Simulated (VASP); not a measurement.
# Mg3SbAs: accuracy against cost in the SCF solver and plane-wave cutoff, part 3 of 4

Aim: find what the SCF solver and plane-wave cutoff change for Mg3SbAs, and what they cost. The atoms are off their equilibrium sites, so that forces can be compared too. The series runs use PBE, on a cell relaxed with PBE. The cell is invented: it takes the structure of a Materials Project entry for Mg3BiSb (space group 156 there), with some of its atoms replaced by other elements, volume scaled by an estimate. It may not be a known or stable phase.

VASP 6.6.1; PBE; plane waves and PAW (Sb, As, Mg); invented cell.

Still holding for the runs below: Spin-orbit coupling is off here; with elements this heavy it splits and shifts levels by tenths of an eV or more.

So far. Step 8 (SCF solver: AMIX = 0.1, BMIX = 0.01): Against the first of the series the energy stays within 0.01 meV an atom and the pressure within 0.01 GPa, after 17 cycles in 24 s. Step 9 (SCF solver: AMIX = 0.8): Against the first of the series the energy stays within 0.01 meV an atom and the pressure within 0.01 GPa, after 13 cycles in 18 s.

## Step 10: SCF solver: IMIX = 1, AMIX = 0.2

The input, INCAR:

```
SYSTEM = Mg3SbAs
PREC = Accurate
ENCUT = 400
EDIFF = 1E-06
NELM = 100
ISMEAR = -1
SIGMA = 0.05
LREAL = .FALSE.
ALGO = Normal
GGA = PE
NBANDS = 14
LORBIT = 11
LWAVE = .FALSE.
LCHARG = .FALSE.
KPAR = 2
ISIF = 2
IMIX = 1
AMIX = 0.2
```

The input, POSCAR:

```
Mg3SbAs
1.0
    4.4632346544      0.0000000000      0.0000000000
   -2.2316173272      3.8652748768      0.0000000000
    0.0000000000      0.0000000000      6.9919218561
Sb As Mg
1 1 3
Direct
    0.3354760000      0.6723880000      0.2200730000
   -0.0041690000     -0.0029660000      0.7575540000
    0.6652740000      0.3297350000      0.9972420000
    0.0000900000     -0.0051650000      0.3730790000
    0.3483210000      0.6939510000      0.6556730000
```

The input, KPOINTS:

```
Automatic mesh
0
Gamma
5 5 3
0 0 0
```

Potentials, in the order of the species: Sb, As and Mg (PBE family, release 64).

Command:

```
mpirun -np 2 vasp_std
```

The log of the run:

```text
[... set-up lines as in an earlier step ...]
 entering main loop
       N       E                     dE             d eps       ncg     rms          rms(c)
[... 5 cycles as in an earlier step ...]
DAV:   6    -0.159844242706E+02    0.44020E+00   -0.24332E-01  1286   0.220E+00    0.350E+00
DAV:   7    -0.157794529074E+02    0.20497E+00   -0.14991E-01  1400   0.173E+00    0.284E+00
DAV:   8    -0.156834591471E+02    0.95994E-01   -0.52265E-02  1352   0.103E+00    0.232E+00
DAV:   9    -0.156370351597E+02    0.46424E-01   -0.25099E-02  1358   0.719E-01    0.190E+00
[...]
DAV:  33    -0.155910049397E+02   -0.15592E-05   -0.29158E-07   604   0.362E-03    0.108E-02
DAV:  34    -0.155910061084E+02   -0.11687E-05   -0.20950E-07   628   0.305E-03    0.886E-03
DAV:  35    -0.155910069801E+02   -0.87175E-06   -0.15228E-07   532   0.258E-03
   1 F= -.15591007E+02 E0= -.15590688E+02  d E =-.637736E-03
```

The job ended after 39 s (2 MPI ranks of Intel Xeon 6975P-C (Granite Rapids), shared host; peak memory 0.4 GiB).

OUTCAR, selected parts (step 10):

```text
  Total        0.7982051     -0.3939469      0.3078496      0.0166785      0.3502023      0.0288517
  in kB       10.6022596     -5.2326484      4.0890511      0.2215340      4.6516053      0.3832266
  external PRESSURE =       3.1528874 kB  Pullay stress =       0.0000000 kB

 POSITION                                       TOTAL-FORCE (eV/Angst)
 -----------------------------------------------------------------------------------
     -0.00320      2.59896      1.53873         0.065793     -0.161808     -0.091725
      2.21963      3.85381      5.29676         0.092654      0.337227      0.161568
      2.23343      1.27452      6.97264         0.000447      0.082426     -0.119157
     -2.21969      3.84531      2.60854        -0.076820      0.204530      0.105986
      0.00601      2.68231      4.58441        -0.082074     -0.462374     -0.056672
 -----------------------------------------------------------------------------------
    total drift:                               -0.000002      0.000027     -0.000219

  FREE ENERGIE OF THE ION-ELECTRON SYSTEM (eV)
  ---------------------------------------------------
  free  energy   TOTEN  =       -15.5910069801 eV

  energy  without entropy=      -15.5903692443  energy(sigma->0) =      -15.59068811

[... 2 parts as in an earlier step ...]

[... 1 further part left out ...]
[key lines of the parts left out:]
E-fermi :   4.0753
```

Against the first of the series the energy stays within 0.01 meV an atom and the pressure within 0.01 GPa, after 35 cycles in 39 s.

## Step 11: The SCF solver series as a table

This step: convergence of PBE results with the solver; plane waves and PAW; invented cell (VASP 6.6.1).

No new run; the numbers come from the runs before.

Differences are taken from the run with ALGO = Normal. Results of the series, by row:

```tsv
setting	status	energy less the reference (meV/atom)	pressure (GPa)	largest force difference (meV/Å)	gap (eV)	SCF cycles	wall time (s)
ALGO = Normal	converged	0	0.3164	0	0.389	14	18.2
ALGO = Fast	converged	-1.78e-4	0.3271	0.22	0.3893	14	17.8
ALGO = VeryFast	converged	-2.40e-5	0.3159	0.106	0.3889	20	24
ALGO = All	converged	-8.00e-6	0.3163	0.251	0.389	14	17.2
ALGO = Damped	converged	-4.82e-4	0.3165	0.071	0.3891	22	24
AMIX = 0.1, BMIX = 0.01	converged	-2.10e-4	0.3182	0.178	0.3889	17	24
AMIX = 0.8	converged	-3.60e-5	0.3132	0.098	0.3888	13	17.8
IMIX = 1, AMIX = 0.2	converged	3.48e-4	0.3153	0.288	0.3892	35	39
```

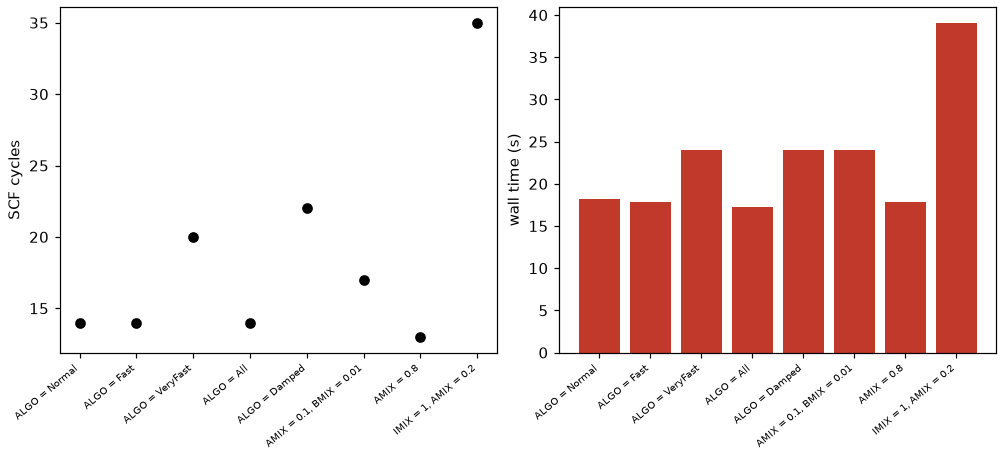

The SCF cycles and the wall time by setting.

## Step 12: Plane-wave cutoff: ENCUT = 130

This step: PBE; plane waves and PAW (Sb, As, Mg); invented cell (VASP 6.6.1).

The basis grows with ENCUT, and energy and stress both move with it.

INCAR: that of step 10 with these lines changed.

```diff
@@ -2,3 +2,3 @@
 PREC = Accurate
-ENCUT = 400
+ENCUT = 130
 EDIFF = 1E-06
@@ -16,3 +16 @@
 ISIF = 2
-IMIX = 1
-AMIX = 0.2
```

POSCAR is that of step 10.

KPOINTS is that of step 10.

Command:

```
mpirun -np 2 vasp_std
```

The log of the run:

```text
[... set-up lines as in an earlier step ...]
 entering main loop
       N       E                     dE             d eps       ncg     rms          rms(c)
DAV:   1     0.923678341821E+01    0.92368E+01   -0.22745E+03  1064   0.287E+02
DAV:   2    -0.152641341641E+02   -0.24501E+02   -0.22902E+02  1384   0.728E+01
DAV:   3    -0.163507799066E+02   -0.10866E+01   -0.10830E+01  1388   0.156E+01
DAV:   4    -0.163570923697E+02   -0.63125E-02   -0.63121E-02  1226   0.143E+00
DAV:   5    -0.163571377885E+02   -0.45419E-04   -0.45416E-04  1406   0.113E-01    0.589E+00
DAV:   6    -0.156575847828E+02    0.69955E+00   -0.91994E-01  1268   0.416E+00    0.385E+00
DAV:   7    -0.155378639438E+02    0.11972E+00   -0.52761E-01  1388   0.314E+00    0.148E+00
DAV:   8    -0.155338673642E+02    0.39966E-02   -0.30389E-02  1340   0.962E-01    0.112E-01
DAV:   9    -0.155338506385E+02    0.16726E-04   -0.41391E-03  1298   0.395E-01    0.884E-02
DAV:  10    -0.155339061601E+02   -0.55522E-04   -0.70189E-04  1418   0.126E-01    0.274E-02
DAV:  11    -0.155339199662E+02   -0.13806E-04   -0.53447E-05  1256   0.419E-02    0.264E-02
DAV:  12    -0.155339276576E+02   -0.76914E-05   -0.30547E-05  1220   0.277E-02    0.221E-02
DAV:  13    -0.155339271437E+02    0.51390E-06   -0.49049E-06  1406   0.115E-02
   1 F= -.15533927E+02 E0= -.15533563E+02  d E =-.728188E-03
```

The job ended after 3.4 s (2 MPI ranks; peak memory 0.23 GiB; 4.7 s of CPU time).

OUTCAR, selected parts (step 12):

```text
   ENCUT  =  130.0 eV   9.55 Ry    3.09 a.u.   4.15  4.15  6.50*2*pi/ulx,y,z

   NELECT =      16.0000    total number of electrons

 E-fermi :   4.0876

 k-point     1 :       0.0000    0.0000    0.0000
  band No.  band energies     occupation
    ...
      4       2.5308      2.00000
      5       2.7680      2.00000
      6       3.5969      1.99989
      7       3.6256      1.99981
      8       3.9461      1.88846
      9       4.3256      0.01697
     10       5.7486      0.00000
     11       7.2909      0.00000
     12       7.3174      0.00000
     13       8.3614      0.00000
    ...

  Total        0.3826811     -0.8585906     -0.1622751      0.0186073      0.3593724      0.0289886
  in kB        5.0830101    -11.4043364     -2.1554396      0.2471542      4.7734093      0.3850444
  external PRESSURE =      -2.8255886 kB  Pullay stress =       0.0000000 kB

 POSITION                                       TOTAL-FORCE (eV/Angst)
 -----------------------------------------------------------------------------------
     -0.00320      2.59896      1.53873         0.066249     -0.163474     -0.115954
      2.21963      3.85381      5.29676         0.095879      0.350182      0.184039
      2.23343      1.27452      6.97264         0.000792      0.082868     -0.119697
     -2.21969      3.84531      2.60854        -0.077497      0.205823      0.113497
      0.00601      2.68231      4.58441        -0.085423     -0.475399     -0.061886
 -----------------------------------------------------------------------------------
    total drift:                                0.000397      0.000077      0.000455

  FREE ENERGIE OF THE ION-ELECTRON SYSTEM (eV)
  ---------------------------------------------------
  free  energy   TOTEN  =       -15.5339271437 eV

  energy  without entropy=      -15.5331989558  energy(sigma->0) =      -15.53356305

[... 5 parts as in an earlier step ...]

[... 11 further parts left out ...]
```

This step gave:

```yaml
scf_cycles: 13
free_energy_toten: -15.53 eV
energy_at_zero_smearing: -15.53 eV
fermi_energy: 4.088 eV
pressure: -0.2826 GPa
gap_on_the_k_mesh: 0.3744 eV
least_direct_gap_on_the_k_mesh: 0.3795 eV
```

The series starts at -3.1067 eV an atom and -0.28 GPa, after 13 cycles in 3.4 s.

## Step 13: Plane-wave cutoff: ENCUT = 160

INCAR: that of step 12 with these lines changed.

```diff
@@ -2,3 +2,3 @@
 PREC = Accurate
-ENCUT = 130
+ENCUT = 160
 EDIFF = 1E-06
```

POSCAR is that of step 12.

KPOINTS is that of step 12.

Command:

```
mpirun -np 2 vasp_std
```

The log of the run:

```text
[... set-up lines as in an earlier step ...]
 entering main loop
       N       E                     dE             d eps       ncg     rms          rms(c)
DAV:   1     0.142816839708E+02    0.14282E+02   -0.26626E+03  1072   0.341E+02
DAV:   2    -0.149743713132E+02   -0.29256E+02   -0.27115E+02  1442   0.800E+01
DAV:   3    -0.163711151253E+02   -0.13967E+01   -0.13922E+01  1376   0.182E+01
DAV:   4    -0.163805542178E+02   -0.94391E-02   -0.94383E-02  1256   0.184E+00
[...]
DAV:  12    -0.155537230598E+02   -0.75645E-05   -0.29879E-05  1208   0.266E-02    0.199E-02
DAV:  13    -0.155537200044E+02    0.30553E-05   -0.90115E-06  1430   0.171E-02    0.244E-03
DAV:  14    -0.155537203834E+02   -0.37898E-06   -0.40278E-06  1148   0.961E-03
   1 F= -.15553720E+02 E0= -.15553378E+02  d E =-.684923E-03
```

The job ended after 3.8 s (2 MPI ranks; peak memory 0.25 GiB).

Parts of OUTCAR (step 13):

```text
  Total        0.6121977     -0.5982763      0.1015942      0.0177064      0.3549350      0.0291612
  in kB        8.1315930     -7.9466792      1.3494382      0.2351876      4.7144681      0.3873372
  external PRESSURE =       0.5114507 kB  Pullay stress =       0.0000000 kB

 POSITION                                       TOTAL-FORCE (eV/Angst)
 -----------------------------------------------------------------------------------
     -0.00320      2.59896      1.53873         0.065996     -0.163170     -0.095330
      2.21963      3.85381      5.29676         0.093281      0.337199      0.163604
      2.23343      1.27452      6.97264         0.000108      0.082880     -0.115956
     -2.21969      3.84531      2.60854        -0.076956      0.204958      0.105318
      0.00601      2.68231      4.58441        -0.082429     -0.461867     -0.057636
 -----------------------------------------------------------------------------------
    total drift:                                0.000387      0.000075     -0.000164

  FREE ENERGIE OF THE ION-ELECTRON SYSTEM (eV)
  ---------------------------------------------------
  free  energy   TOTEN  =       -15.5537203834 eV

  energy  without entropy=      -15.5530354609  energy(sigma->0) =      -15.55337792

[... 1 part as in an earlier step ...]

[... 2 further parts left out ...]
[key lines of the parts left out:]
E-fermi :   4.0832
```

Against the run before the energy moves by -3.96 meV an atom and the pressure by +0.33 GPa, after 14 cycles in 3.8 s.

## Step 14: Plane-wave cutoff: ENCUT = 190

INCAR: that of step 13 with these lines changed.

```diff
@@ -2,3 +2,3 @@
 PREC = Accurate
-ENCUT = 160
+ENCUT = 190
 EDIFF = 1E-06
```

POSCAR is that of step 13.

KPOINTS is that of step 13.

Command:

```
mpirun -np 2 vasp_std
```

The log of the run:

```text
[... set-up lines as in an earlier step ...]
 entering main loop
       N       E                     dE             d eps       ncg     rms          rms(c)
DAV:   1     0.165802680029E+02    0.16580E+02   -0.29075E+03  1064   0.391E+02
DAV:   2    -0.148125230992E+02   -0.31393E+02   -0.29142E+02  1412   0.855E+01
DAV:   3    -0.163887313980E+02   -0.15762E+01   -0.15703E+01  1394   0.200E+01
DAV:   4    -0.164010460180E+02   -0.12315E-01   -0.12314E-01  1262   0.219E+00
[...]
DAV:  12    -0.155726255422E+02   -0.95541E-05   -0.37273E-05  1310   0.293E-02    0.163E-02
DAV:  13    -0.155726200892E+02    0.54531E-05   -0.14285E-05  1424   0.230E-02    0.220E-03
DAV:  14    -0.155726205078E+02   -0.41864E-06   -0.61619E-06  1148   0.117E-02
   1 F= -.15572621E+02 E0= -.15572295E+02  d E =-.650596E-03
```

Elapsed: 4.4 s, on 2 MPI ranks; peak memory 0.26 GiB.

Parts of OUTCAR (step 14):

```text
  Total        0.7105712     -0.4887518      0.2141041      0.0166818      0.3515771      0.0285837
  in kB        9.4382504     -6.4919074      2.8438641      0.2215777      4.6698668      0.3796666
  external PRESSURE =       1.9300690 kB  Pullay stress =       0.0000000 kB

 POSITION                                       TOTAL-FORCE (eV/Angst)
 -----------------------------------------------------------------------------------
     -0.00320      2.59896      1.53873         0.066057     -0.162618     -0.094486
      2.21963      3.85381      5.29676         0.093144      0.339817      0.171822
      2.23343      1.27452      6.97264         0.000388      0.082821     -0.121474
     -2.21969      3.84531      2.60854        -0.076982      0.205224      0.103271
      0.00601      2.68231      4.58441        -0.082608     -0.465244     -0.059134
 -----------------------------------------------------------------------------------
    total drift:                               -0.000079     -0.000138     -0.000431

  FREE ENERGIE OF THE ION-ELECTRON SYSTEM (eV)
  ---------------------------------------------------
  free  energy   TOTEN  =       -15.5726205078 eV

  energy  without entropy=      -15.5719699120  energy(sigma->0) =      -15.57229521

[... 1 part as in an earlier step ...]

[... 2 further parts left out ...]
[key lines of the parts left out:]
E-fermi :   4.0798
```

Against the run before the energy moves by -3.78 meV an atom and the pressure by +0.14 GPa, after 14 cycles in 4.4 s.

## Step 15: Plane-wave cutoff: ENCUT = 210

INCAR: that of step 14 with these lines changed.

```diff
@@ -2,3 +2,3 @@
 PREC = Accurate
-ENCUT = 190
+ENCUT = 210
 EDIFF = 1E-06
```

POSCAR is that of step 14.

KPOINTS is that of step 14.

Command:

```
mpirun -np 2 vasp_std
```

The log of the run:

```text
[... set-up lines as in an earlier step ...]
 entering main loop
       N       E                     dE             d eps       ncg     rms          rms(c)
DAV:   1     0.196482298987E+02    0.19648E+02   -0.31050E+03  1064   0.424E+02
DAV:   2    -0.146511581912E+02   -0.34299E+02   -0.31604E+02  1456   0.883E+01
DAV:   3    -0.163940283455E+02   -0.17429E+01   -0.17362E+01  1370   0.212E+01
DAV:   4    -0.164084654192E+02   -0.14437E-01   -0.14434E-01  1292   0.243E+00
[...]
DAV:  12    -0.155788070541E+02   -0.90781E-05   -0.43374E-05  1376   0.315E-02    0.145E-02
DAV:  13    -0.155788013764E+02    0.56777E-05   -0.15327E-05  1394   0.244E-02    0.254E-03
DAV:  14    -0.155788017821E+02   -0.40575E-06   -0.65320E-06  1178   0.121E-02
   1 F= -.15578802E+02 E0= -.15578481E+02  d E =-.641524E-03
```

The job ended after 5.2 s (2 MPI ranks; peak memory 0.29 GiB; 8.3 s of CPU time).

Parts of OUTCAR (step 15):

```text
  Total        0.7471137     -0.4514500      0.2502342      0.0167144      0.3513391      0.0286880
  in kB        9.9236315     -5.9964412      3.3237665      0.2220107      4.6667054      0.3810514
  external PRESSURE =       2.4169856 kB  Pullay stress =       0.0000000 kB

 POSITION                                       TOTAL-FORCE (eV/Angst)
 -----------------------------------------------------------------------------------
     -0.00320      2.59896      1.53873         0.065943     -0.162353     -0.094427
      2.21963      3.85381      5.29676         0.093123      0.339625      0.165737
      2.23343      1.27452      6.97264         0.000515      0.082673     -0.119782
     -2.21969      3.84531      2.60854        -0.076931      0.205117      0.104828
      0.00601      2.68231      4.58441        -0.082649     -0.465063     -0.056355
 -----------------------------------------------------------------------------------
    total drift:                               -0.000067     -0.000181     -0.000364

  FREE ENERGIE OF THE ION-ELECTRON SYSTEM (eV)
  ---------------------------------------------------
  free  energy   TOTEN  =       -15.5788017821 eV

  energy  without entropy=      -15.5781602578  energy(sigma->0) =      -15.57848102

[... 1 part as in an earlier step ...]

[... 2 further parts left out ...]
[key lines of the parts left out:]
E-fermi :   4.0782
```

Against the run before the energy moves by -1.24 meV an atom and the pressure by +0.05 GPa, after 14 cycles in 5.2 s.

## Step 16: Plane-wave cutoff: ENCUT = 240

INCAR: that of step 15 with these lines changed.

```diff
@@ -2,3 +2,3 @@
 PREC = Accurate
-ENCUT = 210
+ENCUT = 240
 EDIFF = 1E-06
```

POSCAR is that of step 15.

KPOINTS is that of step 15.

Command:

```
mpirun -np 2 vasp_std
```

The log of the run:

```text
[... set-up lines as in an earlier step ...]
 entering main loop
       N       E                     dE             d eps       ncg     rms          rms(c)
DAV:   1     0.227478378253E+02    0.22748E+02   -0.33728E+03  1064   0.472E+02
DAV:   2    -0.143570888615E+02   -0.37105E+02   -0.34070E+02  1426   0.944E+01
DAV:   3    -0.163967863632E+02   -0.20397E+01   -0.20304E+01  1382   0.232E+01
DAV:   4    -0.164155103641E+02   -0.18724E-01   -0.18722E-01  1256   0.280E+00
[...]
DAV:  12    -0.155843352401E+02   -0.73548E-05   -0.53306E-05  1400   0.352E-02    0.138E-02
DAV:  13    -0.155843299376E+02    0.53025E-05   -0.15778E-05  1358   0.255E-02    0.294E-03
DAV:  14    -0.155843302833E+02   -0.34566E-06   -0.64170E-06  1190   0.122E-02
   1 F= -.15584330E+02 E0= -.15584011E+02  d E =-.637984E-03
```

Elapsed: 4.8 s, on 2 MPI ranks; peak memory 0.3 GiB.

From OUTCAR (step 16):

```text
  Total        0.7791549     -0.4176631      0.2836191      0.0168288      0.3511723      0.0289076
  in kB       10.3492228     -5.5476625      3.7672060      0.2235301      4.6644906      0.3839685
  external PRESSURE =       2.8562554 kB  Pullay stress =       0.0000000 kB

 POSITION                                       TOTAL-FORCE (eV/Angst)
 -----------------------------------------------------------------------------------
     -0.00320      2.59896      1.53873         0.065867     -0.162003     -0.091277
      2.21963      3.85381      5.29676         0.092895      0.337668      0.160024
      2.23343      1.27452      6.97264         0.000427      0.082502     -0.119372
     -2.21969      3.84531      2.60854        -0.076876      0.204914      0.106354
      0.00601      2.68231      4.58441        -0.082314     -0.463081     -0.055729
 -----------------------------------------------------------------------------------
    total drift:                               -0.000069     -0.000183     -0.000379

  FREE ENERGIE OF THE ION-ELECTRON SYSTEM (eV)
  ---------------------------------------------------
  free  energy   TOTEN  =       -15.5843302833 eV

  energy  without entropy=      -15.5836922988  energy(sigma->0) =      -15.58401129

[... 1 part as in an earlier step ...]

[... 2 further parts left out ...]
[key lines of the parts left out:]
E-fermi :   4.0770
```

Against the run before the energy moves by -1.11 meV an atom and the pressure by +0.04 GPa, after 14 cycles in 4.8 s.

(Part 3 of 4 ends here.)

[Lines on the potential files, build, host, timing and source positions are cut from VASP's logs without a mark.]

[Logs are printed without paths, hosts, clocks, repeated set-up lines and the standing remarks that a program may print on its own settings, such as how far it seeks lower states.]

[Hosts, paths, dates, database ids (printed as entryN), source tags and the programs' standing remarks are cut or masked in the printed files.]

[A measured line is paired with the nearest computed mode of its activity, which favours agreement.]

[In band tables of VASP the shares of atoms and orbitals are scaled to a sum of 1 inside the atoms' spheres.]
